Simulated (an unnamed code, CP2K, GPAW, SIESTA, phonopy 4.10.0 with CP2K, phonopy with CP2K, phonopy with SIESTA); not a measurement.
# GaN (P6_3mc): zone-centre modes from displaced atoms, part 4 of 4

Wanted: relaxed cell and Γ modes of GaN (P6_3mc), from more than one program.

unnamed code; DFT PBE, scalar-relativistic, plane waves, PAW (first level; the others are named where they enter).

So far, highest optical zone-centre mode (no LO-TO term) (cm⁻¹): step 5 (reference phonons by linear response, PBE) 656; step 9 (from forces to phonons, CP2K PBE DZVP-MOLOPT-SR-GTH) 668; step 13 (force constants by phonopy, SIESTA PBE DZP) 659.

The database entry behind the starting cell differs from later determinations by our own check (about 0.3 % short, ideal inner coordinate), so it need not match the best structure at ambient conditions.

## (17) Force constants by phonopy, CP2K GFN1-xTB

Level of this step: GFN1-xTB tight binding, periodic (phonopy 4.10.0 with CP2K).

phonons.py reads:

```python
import numpy as np
import phonopy

ph = phonopy.load('phonopy_disp.yaml', produce_fc=False, is_nac=False)
f = np.load('forces.npy')
ph.forces = f - f.mean(axis=1, keepdims=True)
ph.produce_force_constants()
ph.symmetrize_force_constants()
ph.run_qpoints([[0, 0, 0]])
print('THz', np.round(ph.qpoints.frequencies[0], 3))
ph.set_irreps([0, 0, 0], degeneracy_tolerance=0.05)
ph.show_irreps()
```

Started as:

```sh
> python phonons.py
```

Output:

```text
THz [ 0.     0.     0.     0.471  0.471  7.796 14.406 14.406 14.755 14.755
 15.408 16.147]

-------------------------------
  Irreducible representations
-------------------------------
q-point: [0. 0. 0.]
Point group: 6mm
Point group at q-point: 6mm

Original rotation matrices:

     1         2         3         4         5         6
 --------  --------  --------  --------  --------  --------
  1  0  0   1 -1  0   0 -1  0  -1  0  0  -1  1  0   0  1  0
  0  1  0   1  0  0   1 -1  0   0 -1  0  -1  0  0  -1  1  0
  0  0  1   0  0  1   0  0  1   0  0  1   0  0  1   0  0  1

     7         8         9        10        11        12
 --------  --------  --------  --------  --------  --------
[...]
Transformation matrix:

 1.000  0.000  0.000
 0.000  1.000  0.000
 0.000  0.000  1.000

Rotation matrices after transformation matrix:

     E        C6        C3        C2        C3        C6
 --------  --------  --------  --------  --------  --------
[...]
sgd       sgv       sgd       sgv       sgd       sgv
 --------  --------  --------  --------  --------  --------
[...]
1  0  0   1 -1  0   0 -1  0  -1  0  0  -1  1  0   0  1  0
  0  0  1   0  0  1   0  0  1   0  0  1   0  0  1   0  0  1

Character table:

  1 (  -0.000): Not found. Try adjusting tolerance value in IRREPS.
    ( 3,   0.0) ( 2,   0.0) ( 0,   0.0) ( 1, 180.0) ( 0,   0.0) ( 2,   0.0)
    ( 1,   0.0) ( 1,   0.0) ( 1,   0.0) ( 1,   0.0) ( 1,   0.0) ( 1,   0.0)

  4 (   0.471): E2
    ( 2,   0.0) ( 1, 180.0) ( 1, 180.0) ( 2,   0.0) ( 1, 180.0) ( 1, 180.0)
[...]
6 (   7.796): B1
[...]
7 (  14.406): E2
[...]
9 (  14.755): E1
[...]
11 (  15.408): A1
[...]
12 (  16.147): B1
    ( 1,   0.0) ( 1, 180.0) ( 1,   0.0) ( 1, 180.0) ( 1,   0.0) ( 1, 180.0)
    ( 1, 180.0) ( 1,   0.0) ( 1, 180.0) ( 1,   0.0) ( 1, 180.0) ( 1,   0.0)
```

Worked out from the results:

```yaml
highest_optical_zone_centre_mode_no_lo_to_term: 538.6 cm⁻¹
lowest_optical_zone_centre_mode: 15.71 cm⁻¹
```

No LO-TO term; unit eigenvectors of the mass-weighted matrix. Modes at Γ, with each element's share of the kinetic energy:

```tsv
mode	frequency (cm⁻¹)	Ga %	N %
1	0.0	83	17
2	0.0	83	17
3	0.0	83	17
4	15.7	83	17
5	15.7	83	17
6	260.1	95	5
7	480.5	17	83
8	480.5	17	83
9	492.2	17	83
10	492.2	17	83
11	513.9	17	83
12	538.6	5	95
```

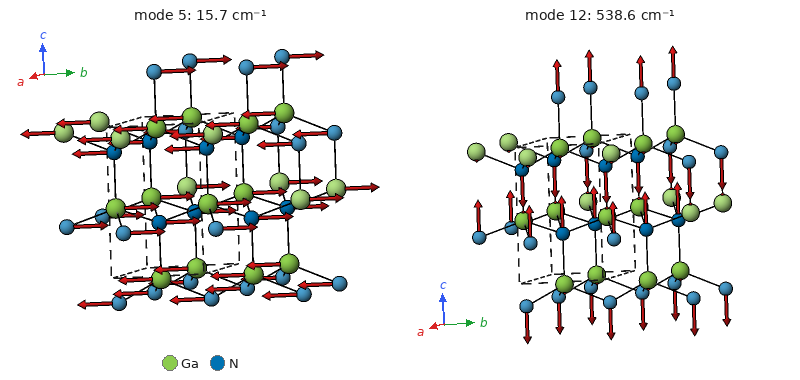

Displacement patterns of modes 5 and 12 at Γ; arrows are exaggerated. 2×2×1 cells are drawn. Some periodic images of atoms are drawn too.

The highest optical mode goes from 656 cm⁻¹ in the first level to 539 cm⁻¹ in the same cell, which was relaxed with PBE and not with GFN1-xTB.

## (18) The two compared: unnamed-code PBE and CP2K GFN1-xTB

Modes are paired by rank here, not by symmetry.

Worked out from the results:

* root-mean-square difference: 75.72 cm⁻¹
* largest difference: 120.5 cm⁻¹

Mode numbers are those of the first run; the acoustic modes at Γ are left out. Frequencies side by side, by row:

```tsv
q (reciprocal lattice)	mode	unnamed-code PBE (cm⁻¹)	CP2K GFN1-xTB (cm⁻¹)
0 0 0	4	136.2	15.71
0 0 0	5	136.2	15.71
0 0 0	6	319.1	260.1
0 0 0	7	501.1	480.5
0 0 0	8	524.2	480.5
0 0 0	9	524.2	492.2
0 0 0	10	531.7	492.2
0 0 0	11	531.7	513.9
0 0 0	12	656.2	538.6
```

The largest difference on the solved modes is 120.5 cm⁻¹, 18 % of the first level's highest frequency, between 136 and 16 cm⁻¹ as paired by rank.

## (19) The ladder

Results and cost are set side by side.

Optical modes at the zone centre, no LO-TO term. Levels:

```tsv
level	volume (Å³/atom)	highest (cm⁻¹)	median (cm⁻¹)	lowest optical (cm⁻¹)	imaginary modes	CPU time (s)
unnamed-code PBE	11.76	656.2	524.2	136.2	0	137.4
CP2K PBE DZVP-MOLOPT-SR-GTH 1200	11.76	667.8	534	131.7	0	–
SIESTA PBE DZP	11.76	658.6	543.4	139.5	0	–
CP2K GFN1-xTB	11.76	538.6	480.5	15.7	0	–
```

The highest mode spans 538.6 to 667.8 cm⁻¹ over the rows.

## (20) What came out

| Item | Value |
| --- | --- |
| space group after relaxation | P6_3mc |
| volume per atom | 11.8 Å³ |
| gap on the k-mesh | 1.71 eV |
| highest and lowest optical mode, unnamed-code PBE | 656 and 136 cm⁻¹ |
| highest and lowest optical mode, CP2K PBE DZVP-MOLOPT-SR-GTH 1200 | 668 and 132 cm⁻¹ |
| highest and lowest optical mode, SIESTA PBE DZP | 659 and 140 cm⁻¹ |
| highest and lowest optical mode, CP2K GFN1-xTB | 539 and 16 cm⁻¹ |
| highest optical zone-centre mode (no LO-TO term) (first level) | 656.2 cm⁻¹ |

**Reading.** With unnamed-code PBE the optical modes of GaN at the zone centre run from 136 to 656 cm⁻¹, so it is stable at Γ. Without the LO-TO term the highest polar mode is the transverse one. In the first level's cell, CP2K PBE DZVP-MOLOPT-SR-GTH 1200 misses unnamed-code PBE by 1.4 %, and CP2K GFN1-xTB, the farthest, misses it by 12 % of its highest frequency (root mean square). Of the further levels CP2K PBE DZVP-MOLOPT-SR-GTH 1200 and SIESTA PBE DZP stand closest, 1.6 % apart by the same measure. The unnamed code's log warns that its response is not converged in the k mesh. Where modes are paired by rank, a crossing of modes can hide larger changes than these shares show. No phonons were obtained from GPAW PBE dzp. No row of the table has an imaginary mode at the zone centre; other wavevectors were not solved. No LO-TO term was added to the displaced-cell results, so polar modes near Γ lack their splitting. Fitted and semiempirical models are trusted only near the systems that they were fitted to. These are harmonic frequencies at zero temperature: anharmonic shifts and linewidths and thermal expansion are left out. The unnamed code's log warns that force constants on this k mesh are to be taken as unconverged.

Computed beside measured:

| quantity | measured | PBE |
| --- | --- | --- |
| lattice constant a (Å) | 3.189 | 3.218 (+0.9 %) |
| lattice constant c (Å) | 5.186 | 5.243 (+1.1 %) |
| band gap (least gap) (eV) | 3.51 | 1.71 (-1.80 eV) |

Measured values from arxiv:1710.05670 (2017) and arxiv:1708.04036 (2017).

**Verdict.** The lattice constant a is off by +0.9 %: fair agreement. The lattice constant c is off by +1.1 %: fair agreement. The band gap is off by -1.80 eV: a clear miss. Local and semilocal functionals usually give gaps below the measured ones. Zero-point and thermal motion shift the measured gap. The grades are ours: good and fair within 0.7 and 1.5 % for the lattice constant a and 0.8 and 2 % for the lattice constant c. For lattice constants the calculation has a static lattice, without zero-point motion or thermal expansion. As a rule both would widen the computed cell, so the excess over experiment is if anything larger than shown. Limits of convergence are named above.

Measured cost of this study's runs, whether or not they are used above (GaN, 4 atoms), all on 4 threads of Intel Xeon Platinum 8488C (Sapphire Rapids), shared host:

| program | run | level | k-mesh | cutoff | basis | supercell | runs | wall time |
| --- | --- | --- | --- | --- | --- | --- | --- | --- |
| unnamed code | SCF | PBE | 6×6×4 | 420 eV | – | – | 1 | 6.7 s |
| unnamed code | cell relaxation | PBE | 9×9×6 | 420 eV | – | – | 2 | 2 to 7.7 s each |
| unnamed code | DFPT phonons | PBE | 9×9×6 | 420 eV | – | – | 1 | 38 s |

[Host names and launcher messages were left out of these logs when they were recorded.]

[Logs are printed without paths, hosts, clocks, repeated set-up lines and the standing remarks that a program may print on its own settings, such as how far it seeks lower states.]

[Hosts, paths, dates, database ids (printed as entryN), source tags and the programs' standing remarks are cut or masked in the printed files.]
